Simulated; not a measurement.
## Run report: Ti₂₆PO₃₆ (charge +1), single-point calculation (part 1 of 4)

- system: Ti₂₆PO₃₆ (defect cell, 63 atoms in the cell, total charge +1)
- method: DFT PBE, scalar-relativistic, plane waves, PAW, spin-polarised

The structure derives from a Materials Project entry.

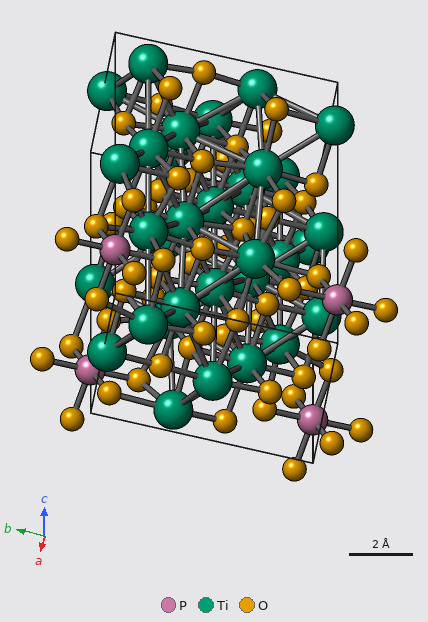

Fig. 1: The structure (ball-and-stick view of the cell of the calculation, seen at an oblique angle; bonded neighbours outside the cell are drawn too). An atom can appear more than once, as a periodic image.

**Input file**
```yaml
crystal:
  lattice:
    - [8.760714, -4.07158, 0.0]
    - [0.0, 8.14316, 0.0]
    - [0.0, 0.0, 9.042521]
  atoms:
    - { symbol: P, position: [0.0001838229, 0.0018329337, 0.1662767097], spin: 0.2 }
    - { symbol: Ti, position: [0.0001088093, -0.0200670969, 0.4997746179] }
    - { symbol: Ti, position: [-4.87396e-05, 0.0136766035, 0.8326713847] }
    - { symbol: Ti, position: [0.3365026567, 0.6706722839, 0.1643226312], spin: -0.11 }
    - { symbol: Ti, position: [0.3335682578, 0.6528147618, 0.4961647871], spin: -0.06 }
    - { symbol: Ti, position: [0.3308394241, 0.6714637942, 0.8381196541], spin: -0.09 }
    - { symbol: Ti, position: [0.6637590584, 0.3342803473, 0.1644025608], spin: -0.1 }
    - { symbol: Ti, position: [0.6665979522, 0.3194550002, 0.496175088], spin: -0.06 }
    - { symbol: Ti, position: [0.6695198, 0.3407126373, 0.8381740924], spin: -0.09 }
    - { symbol: Ti, position: [0.1834188543, 0.8319106989, -0.0037053973] }
    - { symbol: Ti, position: [0.1675872355, 0.8327402881, 0.3460232349] }
    - { symbol: Ti, position: [0.1548808102, 0.8335816583, 0.6574498211] }
    - { symbol: Ti, position: [0.520664339, 0.5046656249, -0.001374198], spin: -0.08 }
    - { symbol: Ti, position: [0.4840772779, 0.4993104768, 0.3394879448] }
    - { symbol: Ti, position: [0.4945359728, 0.5017746282, 0.6567877619] }
    - { symbol: Ti, position: [0.8260568884, 0.1678534515, -0.0109236738] }
    - { symbol: Ti, position: [0.8186486042, 0.1693969323, 0.3397513801] }
    - { symbol: Ti, position: [0.8458154513, 0.16522426, 0.6778334561] }
    - { symbol: Ti, position: [0.1744336533, 0.342151408, -0.0108942429] }
    - { symbol: Ti, position: [0.1814523923, 0.3507147544, 0.3397988906] }
    - { symbol: Ti, position: [0.1542374679, 0.3195989985, 0.6775944188] }
    - { symbol: Ti, position: [0.4795717681, -0.0160362057, -0.0014793163], spin: -0.08 }
    - { symbol: Ti, position: [0.516507274, 0.0158202345, 0.3392965511] }
    - { symbol: Ti, position: [0.5052927465, 0.0070575118, 0.6573137179] }
    - { symbol: Ti, position: [0.8167432328, 0.6486707331, -0.0036202539] }
    - { symbol: Ti, position: [0.8327446608, 0.6652557001, 0.345967777] }
    - { symbol: Ti, position: [0.8452904778, 0.6786170131, 0.6574468284] }
    - { symbol: O, position: [0.1689531024, 0.5833731131, 0.0037753518] }
    - { symbol: O, position: [0.1721767768, 0.589091527, 0.3288980601] }
    - { symbol: O, position: [0.1811220743, 0.5890489731, 0.6676911957] }
    - { symbol: O, position: [0.5068934518, 0.2484057041, -0.0013893915] }
    - { symbol: O, position: [0.5086634888, 0.2615216396, 0.3331359828] }
    - { symbol: O, position: [0.5126970559, 0.2583497218, 0.6658580951] }
    - { symbol: O, position: [0.8627088328, 0.9307267297, 0.0271909041], spin: 0.2 }
    - { symbol: O, position: [0.8629384843, 0.9336549601, 0.3058221369], spin: 0.2 }
    - { symbol: O, position: [0.8399343499, 0.9190469594, 0.6668239656] }
    - { symbol: O, position: [0.0001459982, 0.7845643098, 0.168580613], spin: 0.2 }
    - { symbol: O, position: [0.0001261422, 0.716827376, 0.495491794] }
    - { symbol: O, position: [5.29919e-05, 0.7541294676, 0.833197843] }
    - { symbol: O, position: [0.334821989, 0.4143473917, 0.1621831109] }
    - { symbol: O, position: [0.3235762906, 0.3902635508, 0.5103360146] }
    - { symbol: O, position: [0.3400090392, 0.4175416803, 0.8292612232] }
    - { symbol: O, position: [0.6653665022, 0.0795886553, 0.1619761319] }
    - { symbol: O, position: [0.6764926247, 0.0670078211, 0.5105596593] }
    - { symbol: O, position: [0.6601911357, 0.077553199, 0.829360116] }
    - { symbol: O, position: [0.1374004064, 0.0681275329, 0.0271530553], spin: 0.2 }
    - { symbol: O, position: [0.1373506926, 0.0709011613, 0.3058315619], spin: 0.2 }
    - { symbol: O, position: [0.1601586937, 0.0792837551, 0.6669886445] }
    - { symbol: O, position: [0.4934669148, 0.7416596017, -0.0014034683] }
    - { symbol: O, position: [0.4912704019, 0.7528791756, 0.333092998] }
    - { symbol: O, position: [0.4875712967, 0.7457832454, 0.6658072598] }
    - { symbol: O, position: [0.831303364, 0.4145893295, 0.0038388605] }
    - { symbol: O, position: [0.8281165703, 0.4170907827, 0.3289718693] }
    - { symbol: O, position: [0.819119849, 0.4079412925, 0.6677212339] }
    - { symbol: O, position: [9.14391e-05, 0.217392206, 0.1651190801], spin: 0.2 }
    - { symbol: O, position: [4.03441e-05, 0.2420402967, 0.499540746] }
    - { symbol: O, position: [0.0002508021, 0.2755249194, 0.8445263689] }
    - { symbol: O, position: [0.3337564548, 0.9228579378, 0.1767963813] }
    - { symbol: O, position: [0.33628386, 0.9180016119, 0.501026263] }
    - { symbol: O, position: [0.3308122481, 0.9254317786, 0.8184481223] }
    - { symbol: O, position: [0.6663670923, 0.5892233225, 0.1768617481] }
    - { symbol: O, position: [0.6640500103, 0.582023544, 0.5010492971] }
    - { symbol: O, position: [0.6691914317, 0.5942888651, 0.8183602214] }
magnetization:
  spin_polarized: true
total_charge: 1
basis:
  ecutwfc: 420
  fft_grid_basis: typed
kpoints:
  mp_grid: { grid: [2, 2, 1] }
hamiltonian:
  xc: pbe
  pseudopotentials: { kind: paw }
scf:
  occupations: { method: gaussian, width: 0.05 }
output:
  forces: true
  stress: false
  eigenvalues: true
  bader: true
  write_density: true
  volumetric_format: npy
  populations: true
```

Machine: 8 threads of Intel Xeon (Sapphire Rapids), 32 GiB of memory available, shared host.

Command:
```bash
dft run input.yaml --threads 8 --pin off --max-ram 16384MiB --backend cpu --events-out ev --progress --plain --runs-dir out
```

**The program's output**
```
Engine: dft, x86_64-unknown-linux-gnu
Pseudopotentials: kind: paw
Pseudopotential: P, paw, valence charge 5, recommended cutoff 420 eV (normal), P.paw
Pseudopotential: Ti, paw, valence charge 12, recommended cutoff 420 eV (normal), Ti.paw
Pseudopotential: O, paw, valence charge 6, recommended cutoff 420 eV (normal), O.paw
Functional definition: PBE
  parameter kappa = 0.804
  parameter beta = 0.06672455060314922
  exchange = pbe_x(kappa = kappa, mu = beta*pi^2/3)
  correlation = pbe_c(beta = beta)
Crystal: 63 atoms, lattice volume = 645.093 Å³
Basis set: ecut = 420 eV, 12583 PW (Γ), exchange–correlation on 144×120×128 points (8 copies of the dense FFT grid, shifted against one another)
Bands: 331, of which v1, the nominal top of the filled ones, is band 266 counted from 1 (265 counted from 0)
Symmetry: 1 space group operations
Space group: P1 (ITA 1), of the structure as read, at distance tolerance 8.6e-5 Å
Magnetic group: BNS 1.1 (UNI 1), of the structure as read, at distance tolerance 8.6e-5 Å
k-points: 4
Non-local potential: P, projectors of the file, l = 0: 2, l = 1: 2, l = 2: 2
Non-local potential: Ti, projectors of the file, l = 0: 3, l = 1: 2, l = 2: 3, l = 3: 1
Non-local potential: O, projectors of the file, l = 0: 2, l = 1: 2, l = 2: 1
PAW form: soft (Blöchl's): semilocal exchange-correlation on the pseudo side does not see the compensation charge
PAW one-centre angular grid: P, 110 points (default); XC on 64 Gauss nodes
PAW one-centre angular grid: Ti, 590 points (default); XC on 64 Gauss nodes
PAW one-centre angular grid: O, 110 points (default); XC on 64 Gauss nodes
Initial density: superposition of atomic densities (chi_scale 0.1, normalization cell, long waves kept (reshape's long-wave potential 0.47 eV rms))
Starting moments: Σ|m| = 2.07 μB on 15 of 63 sites
Initial wavefunctions: pseudopotential atomic-orbital guess
Functional: x = pbe(κ = 0.804, μ = 0.2195149727645171), c = pbe(β = 0.06672455060314922)
```

Time and hardware: the run behind this (63 atoms in its input) needed 3.4 min (wall time) on 8 threads of Intel Xeon Platinum 8488C (Sapphire Rapids). The machine was shared, and the program was a development build.
